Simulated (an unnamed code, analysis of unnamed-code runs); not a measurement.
# N_C in C (Fd-3m), charge +1

Aim: the structure, spin and electronic states of N_C in C (Fd-3m) with charge +1. The model is a cell of 216 host atoms with 1 C taken out and 1 N put in.

Program: the unnamed code. Level of theory: plane-wave PAW DFT, LDA; relaxation and single points of a defect supercell at fixed charge in a uniform background. Results are calculated unless marked as measured.

## (1) Set-up

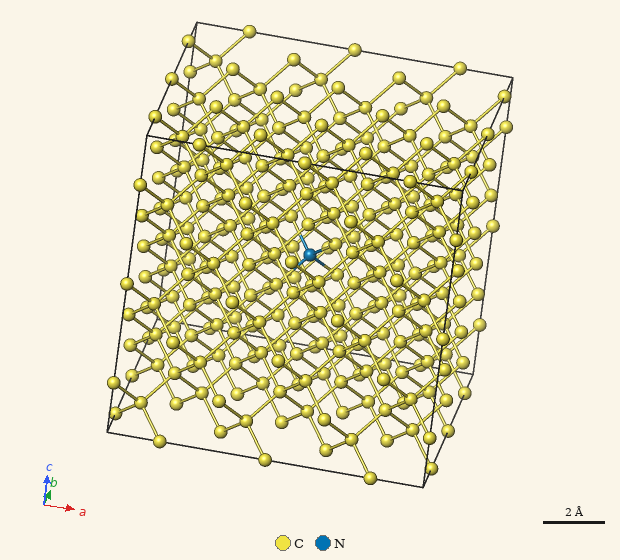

The cell as given, from a free direction (carbon yellow, nitrogen blue). Some periodic images of atoms are drawn too.

The cell holds 216 atoms: 215 C and 1 N. Cell: a = 10.595 Å, b = 10.595 Å, c = 10.595 Å, α = 90.0°, β = 90.0°, γ = 90.0°. It derives from C (space group Fd-3m). Nearest the centre at fractional (0.417, 0.417, 0.417): N109 at 0.00 Å, C106 at 1.53 Å, C108 at 1.53 Å, C107 at 1.53 Å, C105 at 1.53 Å, C110 at 2.50 Å, C111 at 2.50 Å, C112 at 2.50 Å. The cell carries charge +1.

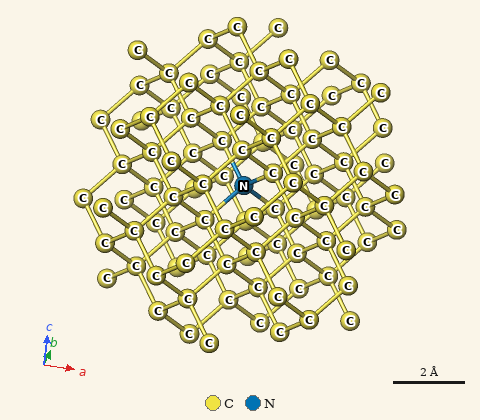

The atoms within 5 Å of the centre.

The host's dielectric constants go in as inputs: 5.87 for the electrons alone, 5.87 with the ions, from a response run on this crystal (DFPT, PBEsol) at that run's own cell.

The cell's shortest repeat is 10.6 Å.

## (2) Geometry, LDA

Random displacements of about 0.05 Å break the site symmetry at the start, so that the relaxation can reach a distorted minimum if there is one. Forces are taken at the zone centre alone. The cell holds 1 electron fewer than the neutral one, with a uniform background that keeps it neutral on the whole.

qp1.relax_smeared/input.yaml reads:

```yaml
crystal:
  lattice:
    - [3.53172939, 0.0, 0.0]
    - [0.0, 3.53172939, 0.0]
    - [0.0, 0.0, 3.53172939]
  atoms:
    - { symbol: C, position: [0.0, 0.0, 0.0] }
    - { symbol: C, position: [0.0, 0.5, 0.5] }
    - { symbol: C, position: [0.5, 0.0, 0.5] }
    - { symbol: C, position: [0.5, 0.5, 0.0] }
    - { symbol: C, position: [0.25, 0.25, 0.25] }
    - { symbol: C, position: [0.25, 0.75, 0.75] }
    - { symbol: C, position: [0.75, 0.25, 0.75] }
    - { symbol: C, position: [0.75, 0.75, 0.25] }
  supercell: [3, 3, 3]
  defects: [{ substitution: { at: 108, symbol: "N" } }]
total_charge: 1
basis:
  ecutwfc: 420
  xc_grid: 2
hamiltonian:
  xc: lda
kpoints:
  mp_grid: { grid: [1, 1, 1] }
scf:
  occupations: { method: fermi_dirac, width: 0.01 }
  max_iter: 60
output:
  forces: true
  charged_corrections: { epsilon: 5.87, static_epsilon: 5.87 }
relax:
  f_tol: 0.01
  max_steps: 80
  random_displacement: { amplitude: 0.05, seed: 7 }
checkpoint:
  write: "../qp1.relax_smeared.run"
  compress: false
  write_wavefunctions: true
  write_every: 100000
```

Command:

```sh
dft run input.yaml --threads 4 --pin off --max-ram 18841MiB --backend cpu --events-out ev --progress --plain --runs-dir out
```

Numbers of over 12 decimals in the logs are rounded to 6 here.

The log of the run:

```text
[... repeated set-up lines and file paths are left out, and long positions are rounded to six places ...]
Engine: dft, aarch64-unknown-linux-gnu
Pseudopotentials: kind: paw
Pseudopotential: C, paw, valence charge 4, recommended cutoff 420 eV (normal), C.paw
Pseudopotential: N, paw, valence charge 5, recommended cutoff 420 eV (normal), N.paw
Functional definition: SPW92
  exchange = slater_x
  correlation = pw_c
Crystal: 216 atoms, lattice volume = 1189.395 Å³
Basis set: ecut = 420 eV, 23127 PW (Γ), exchange–correlation on 144×144×144 points (8 copies of the dense FFT grid, shifted against one another)
Bands: 648, of which v1, the nominal top of the filled ones, is band 432 counted from 1 (431 counted from 0)
Symmetry: 1 space group operations
k-points: 1
Non-local potential: C, projectors of the file, l = 0: 2, l = 1: 2, l = 2: 1
Non-local potential: N, projectors of the file, l = 0: 2, l = 1: 2, l = 2: 1
PAW form: soft (Blöchl's): semilocal exchange-correlation on the pseudo side does not see the compensation charge
PAW frozen core: C, regenerated for the run's functional, and the local potential with it (the file was generated under x = pbe(κ = 0.804, μ = 0.219515), c = pbe(β = 0.066725))
PAW frozen core: N, regenerated for the run's functional, and the local potential with it (the file was generated under x = pbe(κ = 0.804, μ = 0.219515), c = pbe(β = 0.066725))
PAW one-centre angular grid: C, 110 points (default); XC on 64 Gauss nodes
PAW one-centre angular grid: N, 110 points (default); XC on 64 Gauss nodes
Initial density: superposition of atomic densities (neutral atoms scaled as one to the charged cell's electrons: chi_scale 0, normalization atom), corrected by the library's trained network
Initial wavefunctions: pseudopotential atomic-orbital guess
Functional: x = slater, c = lda
SCF iter   1: F=—  HF=-52615.996059 eV  |F-HF|=—  |Δ(HF+E_count)|=         —  Δρ=7.68e-3  dr2=4.06e-1  ethr=1.77e-3  ⟨swp⟩=5.0  Hψ=2646  notcnv=0  defer=125
preconditioner: auto → Resta (q_TF=auto, 2.587 Å⁻¹)  ε∞=4.4  [insulator: Δε(μ)=3.456 eV  Ē_g=17.082 eV  σ=0.010 eV  W_gap=1.00  n_scr=364 (ndim 8)  ℏωp=31.6 eV  f_vac=0.000  D(μ)=0.00/eV (n_scr^D=0)  ε∞_Penn≈4.4]
SCF iter   2: F=—  HF=-52615.906636 eV  |F-HF|=—  |Δ(HF+E_count)|=   8.94e-2  Δρ=4.15e-3  dr2=9.32e-2  ethr=4.70e-5  ⟨swp⟩=2.0  Hψ=1184  notcnv=0  defer=210
SCF iter   3: F=—  HF=-52615.880187 eV  |F-HF|=—  |Δ(HF+E_count)|=   2.64e-2  Δρ=8.96e-4  dr2=6.84e-3  ethr=1.08e-5  ⟨swp⟩=2.0  Hψ=876  notcnv=0  defer=210
SCF iter   4: F=—  HF=-52615.878714 eV  |F-HF|=—  |Δ(HF+E_count)|=   1.47e-3  Δρ=2.13e-4  dr2=4.41e-4  ethr=7.92e-7  ⟨swp⟩=2.0  Hψ=874  notcnv=0  defer=210
SCF iter   5: F=—  HF=-52615.880653 eV  |F-HF|=—  |Δ(HF+E_count)|=   1.94e-3  Δρ=5.63e-5  dr2=1.89e-5  ethr=5.10e-8  ⟨swp⟩=2.0  Hψ=1036  notcnv=0  defer=210
SCF iter   6: F=-52615.880652 eV  HF=-52615.880653 eV  |F-HF|=4.48e-7  |Δ(HF+E_count)|=   4.35e-7  Δρ=1.22e-5  dr2=1.09e-6  ethr=2.89e-10  ⟨swp⟩=4.0  Hψ=1565  notcnv=0
SCF 1 converged in 6 iterations: F = -52615.880652 eV  dr2 = 1.09e-6
  greatest PAW one-centre occupation: 0.771 electrons in one spin orbital (limit 2), on the N atom at site 108 (counted from 0), in its partial waves of l = 0
relax step   1: F+E_penalty+E_count = -52615.88065235 eV  Δ(F+E_penalty+E_count) = +0.000e0 eV  max|allowed force component| = 3.605e0 eV/Å  Δτ_max = 0.0000 Å  (6 SCF iters, dr2 threshold 2.50e-6 eV, accepted)
[... the SCF cycles and remarks between the steps are left out from here to the last step ...]
relax step   2: F+E_penalty+E_count = -52626.21110804 eV  Δ(F+E_penalty+E_count) = -1.033e1 eV  max|allowed force component| = 1.978e0 eV/Å  Δτ_max = 0.0650 Å  (5 SCF iters, dr2 threshold 1.00e-4 eV, accepted)
relax step   3: F+E_penalty+E_count = -52628.64364519 eV  Δ(F+E_penalty+E_count) = -2.433e0 eV  max|allowed force component| = 5.000e-2 eV/Å  Δτ_max = 0.0522 Å  (5 SCF iters, dr2 threshold 1.00e-4 eV, accepted)
relax step   4: F+E_penalty+E_count = -52628.64364850 eV  Δ(F+E_penalty+E_count) = -3.309e-6 eV  max|allowed force component| = 5.005e-2 eV/Å  Δτ_max = 0.0000 Å  (4 SCF iters, accepted)
relax step   5: F+E_penalty+E_count = -52628.64513530 eV  Δ(F+E_penalty+E_count) = -1.487e-3 eV  max|allowed force component| = 2.229e-3 eV/Å  Δτ_max = 0.0017 Å  (5 SCF iters, dr2 threshold 1.57e-7 eV, accepted)
iter 1 solved again at ethr=1.00e-12 eV; its pass at ethr=3.10e-3 eV (dr2=7.14e-9 eV) is discarded
SCF iter   1: F=—  HF=-52628.645135 eV  |F-HF|=—  |Δ(HF+E_count)|=         —  Δρ=8.46e-7  dr2=7.09e-9  ethr=1.00e-12  ⟨swp⟩=3.0  Hψ=2389  notcnv=0  defer=210
SCF iter   2: F=-52628.645135 eV  HF=-52628.645135 eV  |F-HF|=4.29e-10  |Δ(HF+E_count)|=  9.02e-10  Δρ=4.40e-7  dr2=1.57e-9  ethr=1.00e-12  ⟨swp⟩=2.0  Hψ=1084  notcnv=0
SCF 6 converged in 2 iterations: F = -52628.645135 eV  dr2 = 1.57e-9
relax step   6: F+E_penalty+E_count = -52628.64513530 eV  Δ(F+E_penalty+E_count) = -2.299e-9 eV  max|allowed force component| = 2.228e-3 eV/Å  Δτ_max = 0.0000 Å  (2 SCF iters, accepted)
NSCF: frozen V_eff on 1 k-points
the band table was solved once a step of the walk had ended and its energy, with any forces and stress, was formed, with the checks that follow a solve (2608 applications of the Hamiltonian). They found nothing against the state; [...]
SCF converged after 2 iterations
Free energy (F): -52628.645135 eV
Harris-Foulkes:  -52628.645135 eV  (|F-HF|=4.29e-10)
Internal energy: -52628.645135 eV  (E = F + TS)
E sigma→0 (E₀):  -52628.645135 eV
Fermi energy:    15.442991 eV
--- Per-component energies (eV) ---
  E_band       = 3882.603590
  E_kinetic    = 20159.408946
  E_local      = -13284.481227  (includes V_loc(G=0)·N_el)
  E_nonlocal   = 6035.747751
  E_hartree    = 2851.188659
  E_xc         = -10495.336052
  E_vxc        = -13068.418204  (∫ρ·V_xc dr)
  E_paw        = -19865.795859  (= ΣΔE_a)
  E_vpaw       = -1662.032939  (= ΣTr[D̂ρ^β])
  E_aug_tail   = 0.001929  (compensation charges beyond the density's cutoff)
  E_ewald      = -38042.968315
  E_core_change = 13.589032  (= ΣΔE_core)
  E_smearing   = -0.000000  (= −TS)
  E_closure    = 0.000000  (closes the sum)
  E_deformation_potential = 22.202820  (in the stress; not in F)
  Σ components = -52628.645135   (vs F -52628.645135, Δ=0.00e0)
--- Forces (eV/Å), atoms counted from 1 ---
  atom   1  C     -0.00040000    -0.00004789    -0.00033979
  atom   2  C      0.00022040     0.00013265    -0.00024422
  [... 36 atoms left out ...]
  atom  39  C     -0.00033307     0.00062688     0.00070007
  atom  40  C      0.00025837    -0.00013944    -0.00014065
  [... 64 atoms left out ...]
  atom 105  C      0.00156462     0.00070563     0.00172222
  atom 106  C      0.00117130    -0.00098050    -0.00150171
  atom 107  C     -0.00142518     0.00176359    -0.00136824
  atom 108  C     -0.00104855    -0.00222821     0.00096641
  atom 109  N     -0.00062100     0.00032642     0.00074985
  atom 110  C     -0.00077976     0.00055294     0.00023073
  atom 111  C      0.00022032     0.00036718     0.00035020
  atom 112  C      0.00043747     0.00021213     0.00002880
  [... 104 atoms left out ...]
  max |Σ_I F_I| component: 5.93e-6 eV/Å
--- Charged-cell corrections in eV (Makov–Payne, q = +1.000 e, ε = 5.870) ---
  F (periodic)     = -52628.645135  (uncorrected; the corrections below are reported, never added to it)
  E_corr1          = +0.328458  (monopole, q²α_M/2εL)
  F Makov-Payne    = -52628.316677  (F + E_corr1; no measured alignment; for a localised charge, not one spread in a band: unchecked)
  no potential alignment in this run, which stands beside a crystal: run the host's input off dft write-host-input, and read the two finished runs by dft place-levels (neither reads a slab, a wire or a sheet, whose cell leaves a vacuum)
--- Band table (eV) ---
  k-point 0: bands = ["-8.8524", "-7.8644", "-7.0901", "-7.0901", [... 640 left out ...] "24.3697", "24.3697", "24.3901", "24.3901"]
--- Relaxed structure (6 steps of the walk, 6 accepted, 0 SCFs on fresh bases) ---
  F+E_penalty+E_count = -52628.64513530 eV   max|allowed force component| = 2.228e-3 eV/Å
  atoms:
    - { symbol: C, position: [0.000161, 0.000160, 6.75648784843892e-5] }
    - { symbol: C, position: [0.000160, 0.166808, 0.166714] }
    [... 36 atoms left out ...]
    - { symbol: C, position: [0.250358, 0.416211, 0.583229] }
    - { symbol: C, position: [0.250355, 0.583323, 0.416122] }
    [... 64 atoms left out ...]
    - { symbol: C, position: [0.332995, 0.332996, 0.332898] }
    - { symbol: C, position: [0.332998, 0.500681, 0.500589] }
    - { symbol: C, position: [0.500685, 0.332991, 0.500589] }
    - { symbol: C, position: [0.500683, 0.500686, 0.332901] }
    - { symbol: N, position: [0.416842, 0.416837, 0.416742] }
    - { symbol: C, position: [0.417468, 0.583321, 0.583229] }
    - { symbol: C, position: [0.583325, 0.417460, 0.583229] }
    - { symbol: C, position: [0.583324, 0.583323, 0.417371] }
    [... 104 atoms left out ...]
```

The job ended after 96 s (4 threads of Arm Neoverse V2, shared host; peak memory 2.4 GiB).

Step by step:

| step | energy less that of the first step (eV) | largest force component (eV/Å) |
| --- | --- | --- |
| 1 | 0.0000 | 3.6045 |
| 2 | -10.3305 | 1.9776 |
| 3 | -12.7630 | 0.0500 |
| 4 | -12.7630 | 0.0501 |
| 5 | -12.7645 | 0.0022 |
| 6 | -12.7645 | 0.0022 |

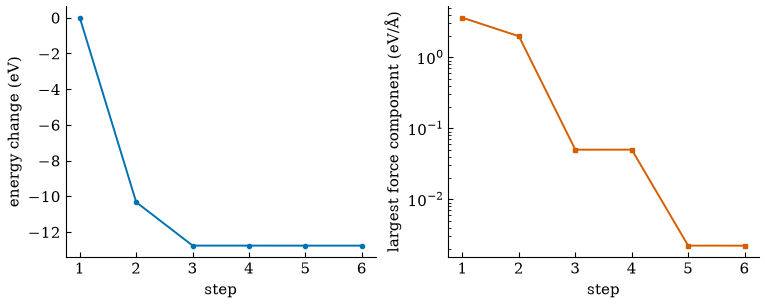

Energy and largest force along the relaxation.

The largest force component ends at 0.0022 eV/Å, within the tolerance of 0.01 eV/Å. The energy fell by 12.76 eV, counted from the randomly displaced start.

Neighbours of N109 at the end:

| atom | distance (Å) |
| --- | --- |
| C108 | 1.539 |
| C105 | 1.539 |
| C106 | 1.539 |
| C107 | 1.539 |
| C78 | 2.495 |
| C102 | 2.495 |
| C103 | 2.495 |
| C112 | 2.495 |
| C88 | 2.495 |
| C16 | 2.495 |
| C111 | 2.495 |
| C110 | 2.495 |
| C31 | 2.495 |
| C39 | 2.495 |
| C86 | 2.495 |
| C40 | 2.495 |

[end of part 1 of 2]

[Logs are printed without paths, hosts, clocks, repeated set-up lines and the standing remarks that a program may print on its own settings, such as how far it seeks lower states.]

[Hosts, paths, dates, database ids (printed as entryN), source tags and the programs' standing remarks are cut or masked in the printed files.]

[A defect's name tells the site on which it was built; relaxed atoms can leave that site.]

[For some hosts the program warned that the k-mesh of the response run may be too coarse for force constants and the static dielectric constant; such warnings are not shown here.]
